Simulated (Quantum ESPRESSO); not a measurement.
# Magnetic state of FeAs (Westerveldite) from several starts

Aim: find out which collinear order of FeAs (Westerveldite) costs least.

Method: PBE; plane waves with GBRV 1.5 PBE potentials, no spin-orbit coupling, in Quantum ESPRESSO 7.5.

**What experiment says.**

“The interplay between magnetism, structure, and strong electron-phonon coupling in binary FeAs under pressure” (2010, arxiv:1012.1391) quotes from earlier work for FeAs, orthorhombic MnP-type (high-quality samples, literature value): moment (Fe moment in the incommensurate spin-density-wave state) 0.5 μB [Literature value for a non-collinear incommensurate spin-density wave; moment is …].

The database entry behind the starting cell differs from later determinations by our own check (old inner coordinates), so it need not match the best structure at ambient conditions.

## Step 1: Starting point

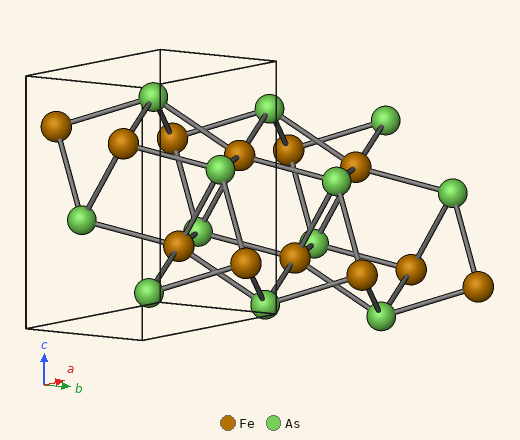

The starting structure, seen from a free direction (iron orange, arsenic green). 1×3×1 cells are drawn.

As a file:

```cif
data_structure
_symmetry_space_group_name_H-M 'P 1'
_symmetry_Int_Tables_number 1
_cell_length_a 5.4390
_cell_length_b 3.3730
_cell_length_c 6.0280
_cell_angle_alpha 90.000
_cell_angle_beta 90.000
_cell_angle_gamma 90.000
_cell_volume 110.59
loop_
_atom_site_label
_atom_site_type_symbol
_atom_site_fract_x
_atom_site_fract_y
_atom_site_fract_z
_atom_site_occupancy
Fe1 Fe 0.99000 0.75000 0.19000 1
Fe2 Fe 0.01000 0.25000 0.81000 1
Fe3 Fe 0.51000 0.25000 0.69000 1
Fe4 Fe 0.49000 0.75000 0.31000 1
As5 As 0.80000 0.75000 0.58000 1
As6 As 0.20000 0.25000 0.42000 1
As7 As 0.70000 0.25000 0.08000 1
As8 As 0.30000 0.75000 0.92000 1
```

The cell comes from the Crystallography Open Database.

## Step 2: Run 1, typed as ferro ++++

The signs are those of the starting moments on the seeded atoms, the atoms that are given a moment.

The input, pw.in:

```
&CONTROL
  calculation = 'scf'
  prefix = 'pwscf'
  outdir = './tmp'
  pseudo_dir = './pseudo'
  disk_io = 'nowf'
/
&SYSTEM
  ibrav = 0
  celldm(1) = 8
  nat = 8
  ntyp = 2
  ecutwfc = 40
  ecutrho = 280
  nbnd = 60
  occupations = 'smearing'
  smearing = 'fd'
  degauss = 0.00367493
  nspin = 2
  starting_magnetization(1) = 0.175
  starting_magnetization(2) = 0
/
&ELECTRONS
  conv_thr = 1.6d-08
  electron_maxstep = 150
  mixing_beta = 0.3
/
ATOMIC_SPECIES
Fe     55.8450 fe_pbe_v1.5.uspp.F.UPF
As     74.9216 as_pbe_v1.uspp.F.UPF
CELL_PARAMETERS alat
   1.2847775489799    0.0000000000000    0.0000000000000
   0.0000000000000    0.7967557772953    0.0000000000000
   0.0000000000000    0.0000000000000    1.4239086349055
ATOMIC_POSITIONS crystal
Fe      0.9900000000    0.7500000000    0.1900000000
Fe      0.0100000000    0.2500000000    0.8100000000
Fe      0.5100000000    0.2500000000    0.6900000000
Fe      0.4900000000    0.7500000000    0.3100000000
As      0.8000000000    0.7500000000    0.5800000000
As      0.2000000000    0.2500000000    0.4200000000
As      0.7000000000    0.2500000000    0.0800000000
As      0.3000000000    0.7500000000    0.9200000000
K_POINTS automatic
6 10 6 0 0 0
```

Run with:

```
$ OMP_NUM_THREADS=1 mpirun -n 4 pw.x -nk 4 -in pw.in > pw.out
```

The program printed:

```text
Program PWSCF v.7.5 starts

     Message from routine setup:
     using ibrav=0 with symmetry is DISCOURAGED, use correct ibrav instead

     K-points division:     npool     =       4
     Subspace diagonalization in iterative solution of the eigenvalue problem:

     G-vector sticks info
     --------------------
     sticks:   dense  smooth     PW     G-vecs:    dense   smooth      PW
     Sum        1455     833    257                59063    25489    4229

     Using Slab Decomposition

     bravais-lattice index     =            0
     lattice parameter (alat)  =       8.0000  a.u.
     unit-cell volume          =     746.2859 (a.u.)^3
     number of atoms/cell      =            8
     number of atomic types    =            2
     number of electrons       =        84.00
     number of Kohn-Sham states=           60
     kinetic-energy cutoff     =      40.0000  Ry
     charge density cutoff     =     280.0000  Ry
     scf convergence threshold =      1.6E-08
     mixing beta               =       0.3000
     number of iterations used =            8  plain     mixing
     Exchange-correlation= SLA  PW   PBE  PBE
                           (   1   4   3   4   0   0   0)

     celldm(1)=   8.000000  celldm(2)=   0.000000  celldm(3)=   0.000000
     celldm(4)=   0.000000  celldm(5)=   0.000000  celldm(6)=   0.000000

     crystal axes: (cart. coord. in units of alat)
               a(1) = (   1.284778   0.000000   0.000000 )
               a(2) = (   0.000000   0.796756   0.000000 )
               a(3) = (   0.000000   0.000000   1.423909 )

     reciprocal axes: (cart. coord. in units 2 pi/alat)
               b(1) = (  0.778345  0.000000  0.000000 )
               b(2) = (  0.000000  1.255090  0.000000 )
               b(3) = (  0.000000  0.000000  0.702292 )

     PseudoPot. # 1 for Fe read from file:
     fe_pbe_v1.5.uspp.F.UPF
     Pseudo is Ultrasoft + core correction, Zval = 16.0
     Generated by new atomic code, or converted to UPF format
     Using radial grid of  861 points,  6 beta functions with:
                l(1) =   0
                l(2) =   0
                l(3) =   1
                l(4) =   1
                l(5) =   2
                l(6) =   2
     Q(r) pseudized with  8 coefficients,  rinner =    1.000   1.000   1.000
                                                       1.000   1.000

     PseudoPot. # 2 for As read from file:
     as_pbe_v1.uspp.F.UPF
     Pseudo is Ultrasoft + core correction, Zval =  5.0
     Generated by new atomic code, or converted to UPF format
     Using radial grid of  875 points,  6 beta functions with:
                l(1) =   0
                l(2) =   0
                l(3) =   1
                l(4) =   1
                l(5) =   2
                l(6) =   2
     Q(r) pseudized with  8 coefficients,  rinner =    1.300   1.300   1.300
                                                       1.300   1.300

     atomic species   valence    mass     pseudopotential
     Fe               16.00    55.84500     Fe( 1.00)
     As                5.00    74.92160     As( 1.00)

     Starting magnetic structure
     atomic species   magnetization
     Fe              0.175
     As              0.000

      8 Sym. Ops., with inversion, found ( 6 have fractional translation)

   Cartesian axes

     site n.     atom                  positions (alat units)
         1        Fe     tau(   1) = (   1.2719298   0.5975668   0.2705426  )
         2        Fe     tau(   2) = (   0.0128478   0.1991889   1.1533660  )
         3        Fe     tau(   3) = (   0.6552365   0.1991889   0.9824970  )
         4        Fe     tau(   4) = (   0.6295410   0.5975668   0.4414117  )
         5        As     tau(   5) = (   1.0278220   0.5975668   0.8258670  )
         6        As     tau(   6) = (   0.2569555   0.1991889   0.5980416  )
         7        As     tau(   7) = (   0.8993443   0.1991889   0.1139127  )
         8        As     tau(   8) = (   0.3854333   0.5975668   1.3099959  )

     number of k points=    96  Fermi-Dirac smearing, width (Ry)=  0.0037
                       cart. coord. in units 2pi/alat
        k(    1) = (   0.0000000   0.0000000   0.0000000), wk =   0.0027778
        k(    2) = (   0.0000000   0.0000000   0.1170487), wk =   0.0055556
        k(    3) = (   0.0000000   0.0000000   0.2340974), wk =   0.0055556
        k(    4) = (   0.0000000   0.0000000  -0.3511461), wk =   0.0027778
        k(    5) = (   0.0000000   0.1255090   0.0000000), wk =   0.0055556
        [... 91 further k-points ...]

     Dense  grid:    59063 G-vectors     FFT dimensions: (  60,  36,  64)

     Smooth grid:    25489 G-vectors     FFT dimensions: (  48,  30,  48)

     Check: negative core charge=   -0.000020
     Generating pointlists ...
     new r_m :   0.2283 (alat units)  1.8268 (a.u.) for type    1
     new r_m :   0.2283 (alat units)  1.8268 (a.u.) for type    2

     Initial potential from superposition of free atoms

     starting charge      79.9990, renormalised to      84.0000
     Starting wfcs are   68 randomized atomic wfcs

     Self-consistent Calculation

     iteration #  1     ecut=    40.00 Ry     beta= 0.30
     Davidson diagonalization with overlap
     ethr =  1.00E-02,  avg # of iterations =  4.4

     total energy              =   -1160.87615548 Ry
     estimated scf accuracy    <       5.55678434 Ry

     total magnetization       =     8.34 Bohr mag/cell
     absolute magnetization    =     9.15 Bohr mag/cell

     iteration #  2     ecut=    40.00 Ry     beta= 0.30
     Davidson diagonalization with overlap
     ethr =  6.62E-03,  avg # of iterations =  2.1

     total energy              =   -1161.71560307 Ry
     estimated scf accuracy    <       7.18031832 Ry

     total magnetization       =     4.01 Bohr mag/cell
     absolute magnetization    =     5.52 Bohr mag/cell

     iteration #  3     ecut=    40.00 Ry     beta= 0.30
     Davidson diagonalization with overlap
     ethr =  6.62E-03,  avg # of iterations =  1.0

     total energy              =   -1162.49934846 Ry
     estimated scf accuracy    <       0.14995963 Ry

     total magnetization       =     6.94 Bohr mag/cell
     absolute magnetization    =     8.20 Bohr mag/cell

     [... further iterations left out ...]

     iteration # 17     ecut=    40.00 Ry     beta= 0.30
     Davidson diagonalization with overlap
     ethr =  5.58E-09,  avg # of iterations =  2.0

     total energy              =   -1162.56152525 Ry
     estimated scf accuracy    <       0.00000073 Ry

     total magnetization       =     3.08 Bohr mag/cell
     absolute magnetization    =     3.84 Bohr mag/cell

     iteration # 18     ecut=    40.00 Ry     beta= 0.30
     Davidson diagonalization with overlap
     ethr =  8.69E-10,  avg # of iterations =  3.7

     total energy              =   -1162.56152638 Ry
     estimated scf accuracy    <       0.00000026 Ry

     total magnetization       =     3.07 Bohr mag/cell
     absolute magnetization    =     3.82 Bohr mag/cell

     iteration # 19     ecut=    40.00 Ry     beta= 0.30
     Davidson diagonalization with overlap
     ethr =  3.11E-10,  avg # of iterations =  3.2

     total energy              =   -1162.56152657 Ry
     estimated scf accuracy    <       0.00000003 Ry

     total magnetization       =     3.07 Bohr mag/cell
     absolute magnetization    =     3.82 Bohr mag/cell

     iteration # 20     ecut=    40.00 Ry     beta= 0.30
     Davidson diagonalization with overlap
     ethr =  3.68E-11,  avg # of iterations =  4.6

     Magnetic moment per site  (integrated on atomic sphere of radius R)
     atom   1 (R=0.228)  charge= 14.2031  magn=  0.8331
     atom   2 (R=0.228)  charge= 14.2031  magn=  0.8331
     atom   3 (R=0.228)  charge= 14.2031  magn=  0.8331
     atom   4 (R=0.228)  charge= 14.2031  magn=  0.8331
     atom   5 (R=0.228)  charge=  2.4390  magn= -0.0410
     atom   6 (R=0.228)  charge=  2.4390  magn= -0.0410
     atom   7 (R=0.228)  charge=  2.4390  magn= -0.0410
     atom   8 (R=0.228)  charge=  2.4390  magn= -0.0410

     End of self-consistent calculation

     Number of k-points >= 100: set verbosity='high' to print the bands.

     the Fermi energy is    13.9535 ev

!    total energy              =   -1162.56152672 Ry
     estimated scf accuracy    <       0.00000001 Ry
     smearing contrib. (-TS)   =      -0.00494008 Ry
     internal energy E=F+TS    =   -1162.55658664 Ry

     The total energy is F=E-TS. E is the sum of the following terms:
     one-electron contribution =    -657.97944445 Ry
     hartree contribution      =     372.54321809 Ry
     xc contribution           =    -243.54270274 Ry
     ewald contribution        =    -633.57765754 Ry

     total magnetization       =     3.07 Bohr mag/cell
     absolute magnetization    =     3.82 Bohr mag/cell

     convergence has been achieved in  20 iterations

=------------------------------------------------------------------------------=
   JOB DONE.
=------------------------------------------------------------------------------=
```

Elapsed: 3.2 min, on 4 MPI ranks of Intel Xeon 6975P-C (Granite Rapids), shared host; peak memory 1 GiB; 13 min of CPU time.

Spin moment in the atom's sphere by atom:

```
atom  spin moment in the atom's sphere (μB)
 Fe1                                  0.833
 Fe2                                  0.833
 Fe3                                  0.833
 Fe4                                  0.833
 As5                                 -0.041
 As6                                 -0.041
 As7                                 -0.041
 As8                                 -0.041
```

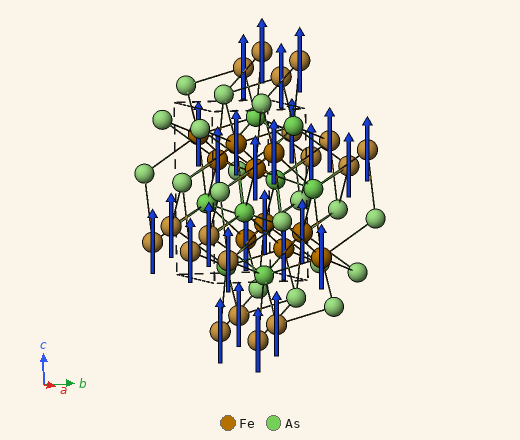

Spin moment in the atom's sphere as arrows, the longest 0.833 μB. Up and down stand for the sign. Arrows give size and sign along the axis of quantisation, drawn up and down the page. 2×1×1 cells are drawn. Some periodic images of atoms are drawn too.

Read from the output:

```yaml
smearing_term_ts: 0.06721 eV
magnetization: 3.069 μB
absolute_magnetization: 3.824 μB
final_state: ferromagnetic
```

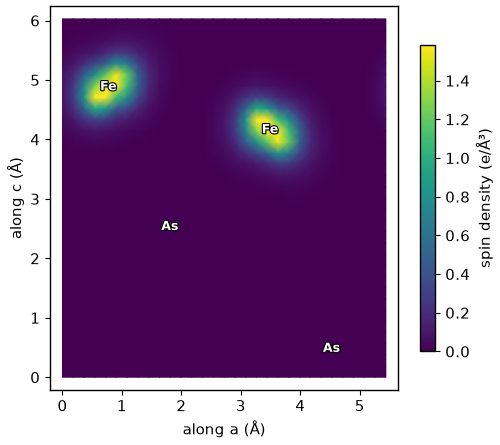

Spin density in the ac plane at fractional y = 0.250, with atoms of Fe and As within 0.2 Å of it. The map starts off the cell's origin, so that atoms lie inside it.

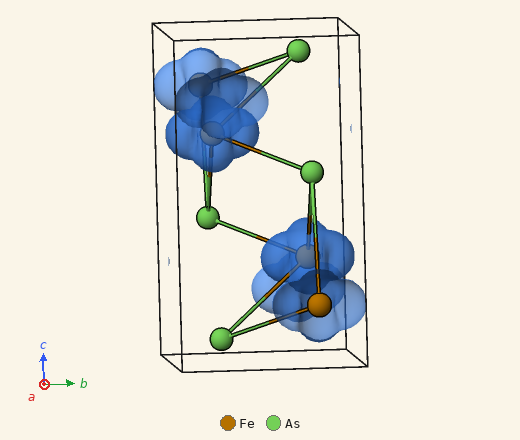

Surface of spin density = 0.14 e/Å³, which holds about 70 % of the integral of its size.

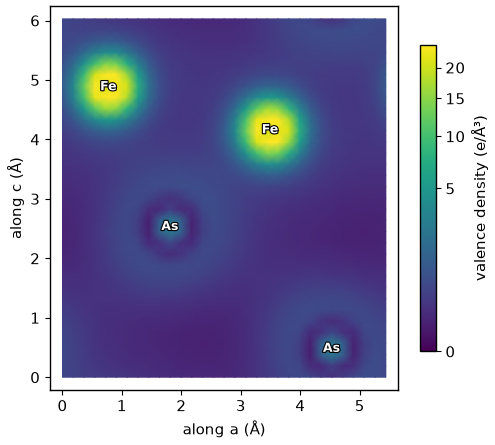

Valence density in the ac plane at fractional y = 0.250, with atoms of Fe and As within 0.2 Å of it. It is the smooth field of the valence electrons, not physical close to the nuclei. The map starts off the cell's origin, so that atoms lie inside it. The colour scale is stretched toward low values.

(Continued in part 2 of 3.)

[Logs and program files are shortened in this print: banners, set-up blocks, solver, clock and traceback lines can be left out without a mark of their own.]

[Logs are printed without paths, hosts, clocks, repeated set-up lines and the standing remarks that a program may print on its own settings, such as how far it seeks lower states.]

[Hosts, paths, dates, database ids (printed as entryN), source tags and the programs' standing remarks are cut or masked in the printed files.]

[Where a cell is said to come from a database of computed structures, the database is the Materials Project.]
